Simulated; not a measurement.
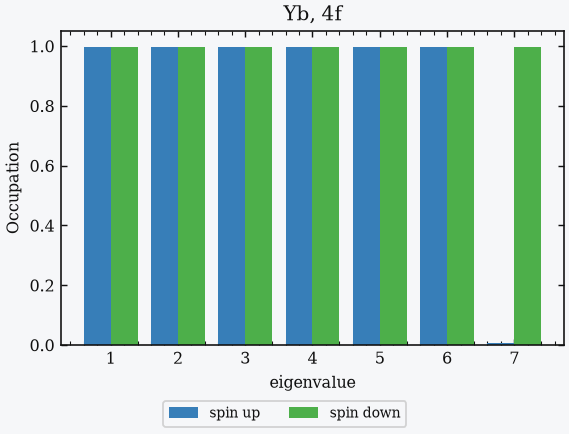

Eigenvalues of the local occupation matrix of the f shell (Löwdin-orthogonalised atomic projectors).

The material is YbCrO4 (defect cell), 24 atoms in the cell, cell charge +1 e.

Computed with an electronic-structure code: DFT PBE+U, scalar-relativistic, plane waves, PAW, Ueff = 6 eV on Yb f; Ueff = 5 eV on Cr d; Ueff = 7 eV on O p, spin-polarised, 2×2×2 k mesh.

What configuration do these occupations show?

Counting eigenvalues over 0.6 as filled, Yb has 13 filled f states (f¹³), 6 up and 7 down; the eigenvalues sum to 13.0.

The run may have settled in a state above the lowest, so this need not be the ground state. The cell carries a charge of +1 e on a uniform background. Spin-orbit coupling is left out, which matters for Yb. Open shells can settle in several states, and this one need not be the lowest.

Timing: the PBE+U relaxation behind this (24 atoms in its input) took 65 s of wall time on 8 threads of Arm Neoverse V1, with a peak memory of 2.1 GiB. The host was shared with other jobs. The program was a development build.
